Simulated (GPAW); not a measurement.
# A GW chain in GPAW: Li2O (Fm-3m), part 2 of 2

Aim: the G0W0 gap of Li2O (Fm-3m) on PBE, step by step.

GPAW 26.7.0; PBE and many-body steps on it, plane waves. Known limits of the many-body steps: not at the basis limit.

So far. Step 3 (Bands along the symmetry lines): The gap is 4.988 eV, as in the run before at this level. Step 4 (Empty states on the mesh, 6×6×6 mesh, 87 bands): On this mesh the gap is 4.988 eV.

**5. Screening and self-energy, 6×6×6 mesh, 77 bands, screening to 125 eV**

G0W0 replaces the xc potential by the self-energy, built once from these orbitals. Only a window of levels is corrected, while the sums run over the empty bands that the input names.

This step: G0W0 on PBE, plane waves, PAW.

run.py

```python
import json
import numpy as np
from gpaw.mpi import world
from gpaw.response.g0w0 import G0W0

gw = G0W0('full.gpw',
    filename='gw',
    kpts=[0, 12],
    bands=(2, 6),
    ecut=125,
    nbands=77,
    integrate_gamma='WS',
    ppa=True)
gw.calculate()
res = {mode: {k: v for k, v in r.items() if k != 'sigma_eskwn'}
       for mode, r in gw.all_results.items()}

if world.rank == 0:
    with open('result.json', 'w') as f:
        json.dump(res, f, default=lambda x: x.tolist())
```

Run with:

```sh
> mpirun -n 4 gpaw python run.py
```

Numbers of over 12 decimals in the logs are rounded to 6 here.

The log of the run:

```text
Using integrator: PointIntegrator
FrequencyGridDescriptor(from 0.000+0.000j to 0.000+27.211j eV, 2 points)
Nonperiodic BCs:  [False False False]
Using integrator: PointIntegrator
FrequencyGridDescriptor(from 0.000+0.000j to 0.000+27.211j eV, 2 points)
Nonperiodic BCs:  [False False False]
  ___  _ _ _
 |   || | | |
 | | || | | |
 |__ ||_____|
 |___|

BZ k-points: Symmetries present (total): 48

  [... matrices ...]
216 k-points: 6 x 6 x 6 Monkhorst-Pack grid + [1/12,1/12,1/12]
16 k-points in the irreducible part of the Brillouin zone
       k-points in crystal coordinates                weights
   0:     0.00000000    0.00000000    0.00000000          1/216
   1:     0.16666667    0.16666667    0.00000000          6/216
   2:     0.16666667    0.16666667    0.16666667          8/216
   3:     0.33333333    0.16666667    0.16666667         12/216
   4:     0.33333333    0.33333333   -0.33333333         12/216
   5:     0.33333333    0.33333333    0.00000000          6/216
   6:     0.33333333    0.33333333    0.16666667         24/216
   7:     0.33333333    0.33333333    0.33333333          8/216
   8:     0.50000000    0.33333333   -0.33333333         24/216
   9:     0.50000000    0.33333333   -0.16666667         12/216
          ...
  15:     0.50000000    0.50000000    0.50000000          4/216

Distributing spins, k-points and bands (1 x 2 x 4) over 4 processes
Number of blocks: 1

Quasi particle states:
k-points (IBZ indices): [0, 12]
Band range: (2, 6)
  [... matrices ...]
Computational parameters:
Plane wave cut-off: 125 eV
Number of bands: 77
Coulomb cutoff: None
Broadening: 0.1 eV

fxc modes: GW
Kernel: RPA
Using Godby-Needs plasmon-pole approximation:
  Fitting energy: i*E0, E0 = 1.000 Hartree
Summing all q:

Calculating screened Coulomb potential
No Coulomb truncation
FrequencyGridDescriptor(from 0.000+0.000j to 0.000+27.211j eV, 2 points)
Removing empty qpoint cache files...

Calculating chi0 body with:
    Ground state adapter containing:
    Number of spins: 1
    Number of kpoints: 216
    Number of irreducible kpoints: 16
    Number of completely occupied states: 4
    Number of partially occupied states: 4
    Occupied states memory: 0.48828125 M / cpu

    Linear response parametrization:
    q_c: [1.3877787807814457e-17, 1.3877787807814457e-17, 1.3877787807814457e-17]
    Number of frequency points: 2
    Planewave cutoff: 125.0
    Number of bands: 77
    Number of planewaves: 65
    Broadening (eta): 1e-06
    comm.size: 4
    kncomm.size: 4
    blockcomm.size: 1

    Memory estimate of potentially large arrays:
        chi0_wGG: 0.128937 M / cpu
Integrating chi0 body.

Symmetries of q_c:
    Direct symmetries (Uq -> q): 48
    Indirect symmetries (TUq -> q): 0
In total 48 allowed symmetries.

  [... matrices ...]
16 groups of equivalent kpoints. 92.592593% reduction.

Integral kind: response function
Integrating chi0 head and wings.

Symmetries of q_c:
    Direct symmetries (Uq -> q): 48
    Indirect symmetries (TUq -> q): 0
In total 48 allowed symmetries.

  [... matrices ...]
16 groups of equivalent kpoints. 92.592593% reduction.

Integral kind: response function wings

Calculating chi0 body with:
    Ground state adapter containing:
    Number of spins: 1
    Number of kpoints: 216
    Number of irreducible kpoints: 16
    Number of completely occupied states: 4
    Number of partially occupied states: 4
[... the further q-points ...]

Results:
f:      Occupation numbers
eps:     KS-eigenvalues [eV]
vxc:     KS vxc [eV]
exx:     Exact exchange [eV]
sigma:   Self-energies [eV]
dsigma:  Self-energy derivatives
Z:       Renormalization factors
qp:      QP-energies [eV]

k-point 0 (0): (0.000, 0.000, 0.000)                GW
band       f     eps     vxc     exx   sigma  dsigma       Z      qp
                                                                   GW
   2   1.000   1.382 -20.052 -25.569   3.842  -0.276   0.784   0.069
   3   1.000   1.382 -20.052 -25.569   3.842  -0.276   0.784   0.069
   4   0.000   6.680 -11.222  -6.799  -3.306  -0.179   0.848   7.627
   5   0.000  13.379  -8.851  -3.423  -3.798  -0.167   0.857  14.776

k-point 1 (12): (0.500, 0.500, 0.000)                GW
band       f     eps     vxc     exx   sigma  dsigma       Z      qp
                                                                   GW
   2   1.000  -0.014 -17.780 -23.617   3.825  -0.280   0.781  -1.586
   3   1.000  -0.014 -17.780 -23.617   3.825  -0.280   0.781  -1.586
   4   0.000   6.370  -8.253  -3.985  -3.252  -0.163   0.860   7.244
   5   0.000  15.012 -12.815  -6.286  -4.368  -0.173   0.853  16.855
```

It took 25 s on 4 MPI ranks of Arm Neoverse V2, shared host; peak memory 0.96 GiB.

This step gave:

```
G0W0 gap on the points computed              : 7.175 eV
least direct G0W0 gap on the computed points : 7.558 eV
Z at the valence top                         : 0.7836
Z at the conduction bottom                   : 0.8595
starting gap on the mesh                     : 4.988 eV
k of the valence top                         : 0, 0, 0
k of the conduction bottom                   : 0.5, 0.5, 0
```

The gap on the mesh goes from 4.99 eV to 7.17 eV, a correction of +2.19 eV.

Limits: finite bands, cutoff and mesh. v1 is the top filled band, c1 the lowest empty one. Levels before and after the correction, in eV, zero at the valence-band top of each column:

```
           conduction bottom  valence top
Kohn-Sham               4.99         0.00
     G0W0               7.17         0.00
```

```
                       level  energy (eV)
Kohn-Sham            Γ v2-v1        0.000
Kohn-Sham               Γ c1        5.297
Kohn-Sham               Γ c2       11.997
Kohn-Sham  (0.5 0.5 0) v2-v1       -1.396
Kohn-Sham     (0.5 0.5 0) c1        4.988
Kohn-Sham     (0.5 0.5 0) c2       13.630
     G0W0            Γ v2-v1        0.000
     G0W0               Γ c1        7.558
     G0W0               Γ c2       14.706
     G0W0  (0.5 0.5 0) v2-v1       -1.655
     G0W0     (0.5 0.5 0) c1        7.175
     G0W0     (0.5 0.5 0) c2       16.786
```

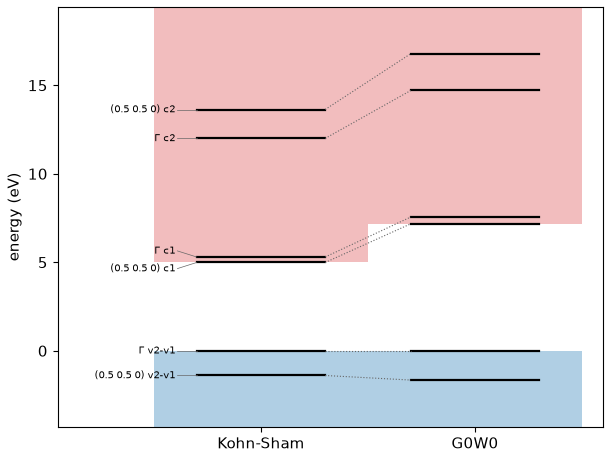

Levels before and after the correction. Shaded: valence and conduction bands.

**6. Where the time went**

Times are wall times on 4 MPI ranks of Arm Neoverse V2, shared host, good to a factor of about two.

```
                          step   time  share  memory (GiB)
                  ground state  3.8 s   10 %          0.58
bands along the symmetry lines  3.5 s    9 %          0.58
      empty states on the mesh  5.2 s   14 %          0.87
     screening and self-energy   25 s   67 %          0.96
```

**7. Results**

```yaml
pbe_gap: 4.99 eV, indirect
g0w0_gap_on_the_mesh: 7.17 eV
gw_settings: 6×6×6 mesh, 77 bands, screening to 125 eV, Godby-Needs plasmon pole
known_limits: not at the basis limit
```

**Reading.** G0W0 moves the gap on the mesh from 4.99 eV to 7.17 eV (+2.19 eV), with Z of 0.78 and 0.86 at the edges. Only 2 of the mesh's irreducible points were corrected, so a valley elsewhere could overtake. The dearest step here is «screening and self-energy». Bands and cutoff are finite, so the gap is not at the basis limit. The miss can reach some tenths of an eV and take either sign; the mesh is an error of its own. These stock PAW sets were not made for GW. In the G0W0 run levels were corrected at 2 k points alone, so a gap called «on the mesh» is the least over those, and an edge elsewhere would be missed.

[Paths, hosts, dates, memory and timing lines, banners, echoed tables and standing remarks are left out of the program output.]

[Logs are printed without paths, hosts, clocks, repeated set-up lines and the standing remarks that a program may print on its own settings, such as how far it seeks lower states.]

[Runs of the session that timed out or met a known fault of the program may be left out.]

[Hosts, paths, dates, database ids (printed as entryN), source tags and the programs' standing remarks are cut or masked in the printed files.]
